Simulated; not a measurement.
**Geometry relaxation, with input and output: Si3O3**

Si3O3, computed with RKS r2SCAN-D4/def2-SVP.

The geometry: GFN1-xTB start. Figures and captions count atoms from 1; the log counts them from 0 in places.

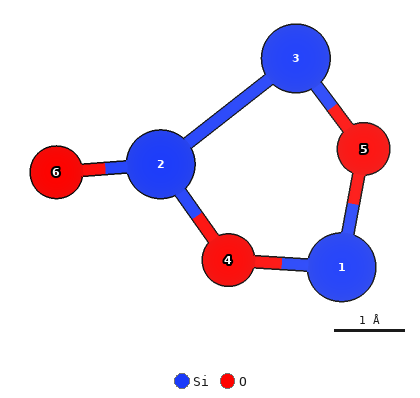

Fig. 1: The structure as given in the input (ball-and-stick view, seen at a tilt; atoms are numbered from 1 in the order of the input). Bond lengths as drawn: O–Si 1.53 to 1.74 Å and Si–Si 2.50 Å.

Results in brief:

```tsv
quantity	value
outcome	converged
total energy	−29758.6654 eV
mean-field energy	−29758.6039 eV
dispersion energy	−0.0615 eV
HOMO	−6.15 eV
LUMO	−4.50 eV
largest force (length of the vector) at the end	0.011 eV/Å
dipole moment	3.92 D
hardware	4 threads of Arm Neoverse V1, 23 GiB of memory available, shared host
wall time	7 s (CPU time 24 s)
peak memory	0.14 GiB
```

Input file:
```yaml
crystal:
  periodic: [false, false, false]
  atoms:
    - {symbol: Si, position_ang: [1.865510, 0.011130, 0.567510]}
    - {symbol: Si, position_ang: [-0.794820, -0.002140, -0.887920]}
    - {symbol: Si, position_ang: [-1.055890, -0.014910, 1.596800]}
    - {symbol: O, position_ang: [0.906280, 0.010690, -0.779750]}
    - {symbol: O, position_ang: [0.579240, -0.004020, 1.744790]}
    - {symbol: O, position_ang: [-1.500330, -0.000750, -2.241430]}
basis:
  gaussian: {orbitals: def2-SVP}
hamiltonian: {xc: r2scan, dispersion: d4}
scf: {lower_state_search: "off"}
output: {orbitals: {seedname: orbitals}}
relax: {f_tol: 0.02, max_steps: 100}
```

Launch command:
```bash
dft run in.yaml --threads 4 --pin off --events-out ev --progress --plain --max-ram 4787MiB
```

Output:
```
Functional definition: r2SCAN
  name "r2SCAN"
  cite "Furness, Kaplan, Ning, Perdew & Sun, J. Phys. Chem. Lett. 11, 8208 (2020) doi:10.1021/acs.jpclett.0c02405"
  cite "Furness, Kaplan, Ning, Perdew & Sun, J. Phys. Chem. Lett. 11, 9248 (2020) doi:10.1021/acs.jpclett.0c03077"
  parent r2scan
  parameter k0 = 0.174
  parameter k1 = 0.065
  parameter a1 = 4.9479
  exchange = r2scan_x(k0 = k0, k1 = k1, a1 = a1)
  correlation = r2scan_c
these checks for a lower state are left out or cut short: stability, starts, cluster_reference, orbital_swaps, neighbouring_geometries, increment
1017 factors; their error is unknown
mean field evaluation 1: about -29741.6914 eV, gradient 9.4e1 eV
mean field evaluation 2: about -29498.3838 eV, gradient 2.5e2 eV
mean field evaluation 4: about -29757.5729 eV, gradient 2.3e1 eV
mean field evaluation 8: about -29758.6499 eV, gradient 5.8e-1 eV
mean field evaluation 16: about -29758.5578 eV, gradient 3.8e-4 eV
mean field -29758.55782553 eV, -1093.6068290134 hartree, gradient 5.2e-6 eV, S^2 0.000000; 0 other end points of the search recorded, 0 dependent functions left out
the calculation of the forces begins
reference -29758.55783517 eV, -1093.6068293676 hartree; 33, 33 occupied and 63, 63 virtual orbitals, 1017 factors
relax step   1: F+E_penalty+E_count = -29758.61945303 eV  Δ(F+E_penalty+E_count) = +0.000e0 eV  max|allowed force component| = 1.033e0 eV/Å  Δτ_max = 0.0000 Å  (18 SCF iters, accepted)
these checks for a lower state are left out or cut short: stability, starts, cluster_reference, orbital_swaps, neighbouring_geometries, increment
1017 factors; their error is unknown
mean field -29758.59298217 eV, -1093.6081209960 hartree, gradient 2.1e-6 eV, S^2 0.000000; 0 other end points of the search recorded, 0 dependent functions left out
the calculation of the forces begins
reference -29758.59299183 eV, -1093.6081213510 hartree; 33, 33 occupied and 63, 63 virtual orbitals, 1017 factors
relax step   2: F+E_penalty+E_count = -29758.65456650 eV  Δ(F+E_penalty+E_count) = -3.511e-2 eV  max|allowed force component| = 4.494e-1 eV/Å  Δτ_max = 0.0426 Å  (21 SCF iters, accepted)
these checks for a lower state are left out or cut short: stability, starts, cluster_reference, orbital_swaps, neighbouring_geometries, increment
1017 factors; their error is unknown
mean field evaluation 32: about -29758.6011 eV, gradient 1.1e-5 eV
mean field -29758.60107963 eV, -1093.6084185719 hartree, gradient 1.5e-6 eV, S^2 0.000000; 0 other end points of the search recorded, 0 dependent functions left out
the calculation of the forces begins
reference -29758.60108928 eV, -1093.6084189268 hartree; 33, 33 occupied and 63, 63 virtual orbitals, 1017 factors
relax step   3: F+E_penalty+E_count = -29758.66261743 eV  Δ(F+E_penalty+E_count) = -8.051e-3 eV  max|allowed force component| = 2.086e-1 eV/Å  Δτ_max = 0.0137 Å  (23 SCF iters, accepted)
these checks for a lower state are left out or cut short: stability, starts, cluster_reference, orbital_swaps, neighbouring_geometries, increment
1017 factors; their error is unknown
mean field -29758.60345410 eV, -1093.6085058323 hartree, gradient 1.5e-6 eV, S^2 0.000000; 0 other end points of the search recorded, 0 dependent functions left out
the calculation of the forces begins
reference -29758.60346375 eV, -1093.6085061868 hartree; 33, 33 occupied and 63, 63 virtual orbitals, 1017 factors
relax step   4: F+E_penalty+E_count = -29758.66498720 eV  Δ(F+E_penalty+E_count) = -2.370e-3 eV  max|allowed force component| = 5.986e-2 eV/Å  Δτ_max = 0.0143 Å  (23 SCF iters, accepted)
these checks for a lower state are left out or cut short: stability, starts, cluster_reference, orbital_swaps, neighbouring_geometries, increment
1017 factors; their error is unknown
mean field -29758.60385145 eV, -1093.6085204347 hartree, gradient 1.6e-6 eV, S^2 0.000000; 0 other end points of the search recorded, 0 dependent functions left out
the calculation of the forces begins
reference -29758.60386109 eV, -1093.6085207890 hartree; 33, 33 occupied and 63, 63 virtual orbitals, 1017 factors
relax step   5: F+E_penalty+E_count = -29758.66539801 eV  Δ(F+E_penalty+E_count) = -4.108e-4 eV  max|allowed force component| = 1.026e-2 eV/Å  Δτ_max = 0.0077 Å  (23 SCF iters, accepted)
```

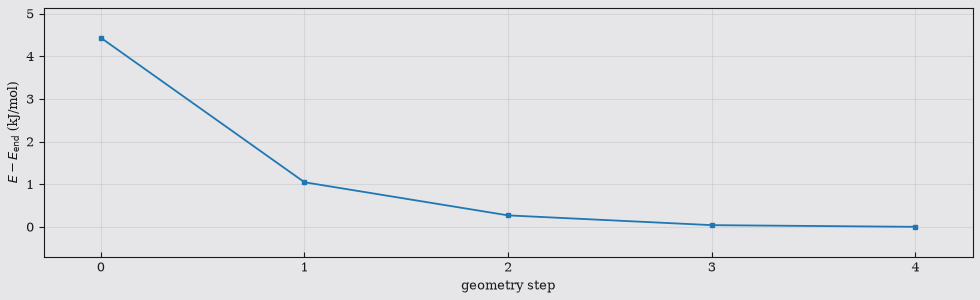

Fig. 2: Progress of the relaxation, step by step (the first geometry is step 0 here and step 1 in the log).

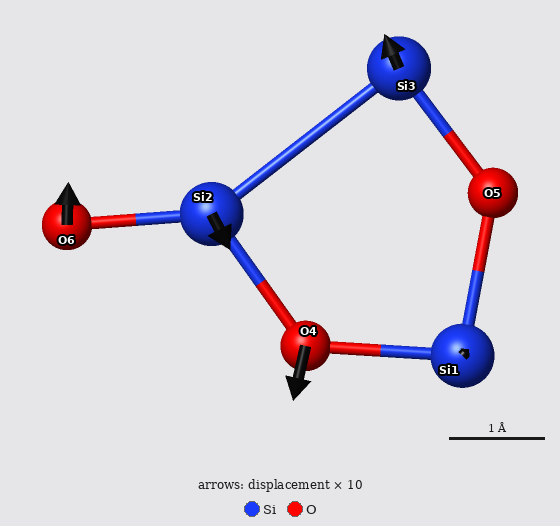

Fig. 3: The starting structure with the displacements as black arrows, magnified 10 times (ball-and-stick view, seen on its broad side). The two geometries are laid on each other by the best rigid fit. The atom that moves furthest after the best rigid fit is O4 (0.059 Å). Largest moves by element: O 0.059 Å, Si 0.043 Å. Among the contacts that change: Si3–O5 1.642 → 1.675 Å, Si2–Si3 2.498 → 2.518 Å, Si1–O4 1.654 → 1.671 Å, Si2–O6 1.526 → 1.540 Å. Among the angles that change: Si3–Si2–O6 146.5° → 141.5°, Si1–O4–Si2 129.1° → 125.5°, Si3–Si2–O4 92.4° → 95.5°. The energy falls by 4.43 kJ/mol in 4 geometry steps. The largest force component goes from 1 to 0.01 eV/Å. (Atoms are counted from 1 in the order of the input.)

```
Total energy: -29758.66540766 eV, -1093.6107825835 hartree
Atom 0 at     1.863111     0.011263     0.576674 Å, force     0.001357    -0.000048    -0.000052 eV/Å
Atom 1 at    -0.752336    -0.001678    -0.891211 Å, force    -0.001401     0.000309     0.006156 eV/Å
Atom 2 at    -1.094776    -0.015604     1.603087 Å, force     0.006842     0.000010    -0.003326 eV/Å
Atom 3 at     0.948477     0.010663    -0.821666 Å, force    -0.001330     0.000033    -0.010258 eV/Å
Atom 4 at     0.574030    -0.003716     1.749099 Å, force    -0.008668    -0.000114     0.006705 eV/Å
Atom 5 at    -1.538516    -0.000928    -2.215983 Å, force     0.003200    -0.000190     0.000775 eV/Å
Dipole moment:     0.258183    -0.001890     0.775158 e Å
Checks for a lower state left out: stability, starts, cluster_reference, orbital_swaps, neighbouring_geometries, increment
```

Trajectory as extended XYZ (Å, eV, eV/Å), 5 frames, from step=1 to step=5:
```
6
Properties=species:S:1:pos:R:3:forces:R:3 step=1 energy=-29758.61945
Si    1.8655    0.0111    0.5675    0.1196   0.0005   0.0955
Si   -0.7948   -0.0021   -0.8879    0.6163   0.0031   0.5275
Si   -1.0559   -0.0149    1.5968   -1.0332  -0.0094   0.3154
O     0.9063    0.0107   -0.7798    0.0843   0.0024  -0.5057
O     0.5792   -0.0040    1.7448    0.6843   0.0041   0.2109
O    -1.5003   -0.0008   -2.2414   -0.4713  -0.0007  -0.6436
6
Properties=species:S:1:pos:R:3:forces:R:3 step=2 energy=-29758.65457
Si    1.8615    0.0112    0.5626    0.0641  -0.0006   0.2117
Si   -0.7700   -0.0012   -0.8930    0.1226  -0.0020   0.3706
Si   -1.0811   -0.0157    1.6311   -0.4198  -0.0020  -0.1359
O     0.9313    0.0105   -0.8087   -0.0014   0.0019  -0.2682
O     0.5698   -0.0037    1.7438    0.4494   0.0026   0.1112
O    -1.5115   -0.0010   -2.2359   -0.2148   0.0001  -0.2895
6
Properties=species:S:1:pos:R:3:forces:R:3 step=3 energy=-29758.66262
Si    1.8643    0.0111    0.5680   -0.0367  -0.0007   0.1201
Si   -0.7635   -0.0021   -0.8916    0.0367   0.0020   0.0529
Si   -1.0893   -0.0152    1.6229   -0.1340  -0.0014  -0.1034
O     0.9410    0.0112   -0.8165   -0.0478  -0.0010  -0.1027
O     0.5718   -0.0041    1.7484    0.2086   0.0019   0.0207
O    -1.5243   -0.0009   -2.2312   -0.0268  -0.0008   0.0125
6
Properties=species:S:1:pos:R:3:forces:R:3 step=4 energy=-29758.66499
Si    1.8641    0.0113    0.5728   -0.0454  -0.0009   0.0454
Si   -0.7568   -0.0001   -0.8895    0.0250  -0.0046  -0.0529
Si   -1.0946   -0.0164    1.6097    0.0173   0.0026  -0.0247
O     0.9471    0.0098   -0.8221   -0.0436   0.0025   0.0018
O     0.5734   -0.0032    1.7506    0.0335  -0.0010  -0.0295
O    -1.5332   -0.0014   -2.2215    0.0133   0.0014   0.0599
6
Properties=species:S:1:pos:R:3:forces:R:3 step=5 energy=-29758.66540
Si    1.8631    0.0113    0.5767    0.0014   0.0000  -0.0001
Si   -0.7523   -0.0017   -0.8912   -0.0014   0.0003   0.0062
Si   -1.0948   -0.0156    1.6031    0.0068   0.0000  -0.0033
O     0.9485    0.0107   -0.8217   -0.0013   0.0000  -0.0103
O     0.5740   -0.0037    1.7491   -0.0087  -0.0001   0.0067
O    -1.5385   -0.0009   -2.2160    0.0032  -0.0002   0.0008
```

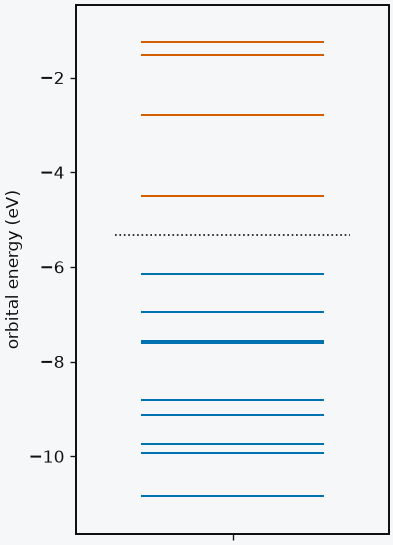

Fig. 4: Orbital energies near the frontier; the dotted line parts filled from empty levels, and levels within 0.02 eV of each other stand side by side. Highest filled −6.15 eV, lowest empty −4.50 eV, 1.65 eV apart.

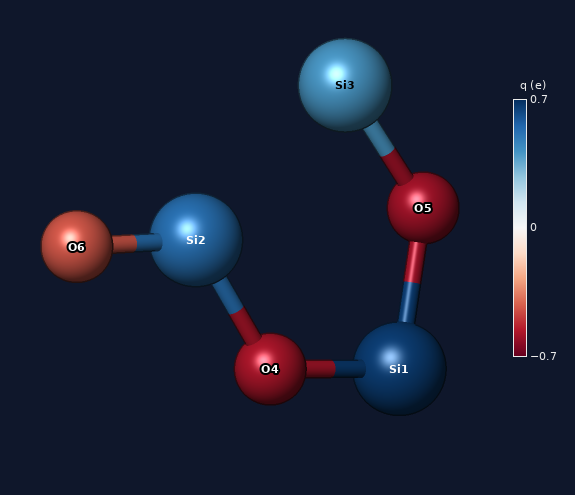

Fig. 5: Mulliken charges, as the colour of each atom (ball-and-stick view, seen at a tilt; atoms are numbered from 1 in the order of the input; Mulliken charges depend strongly on the basis). By element: Si +0.41 to +0.66 and O −0.59 to −0.44 e.
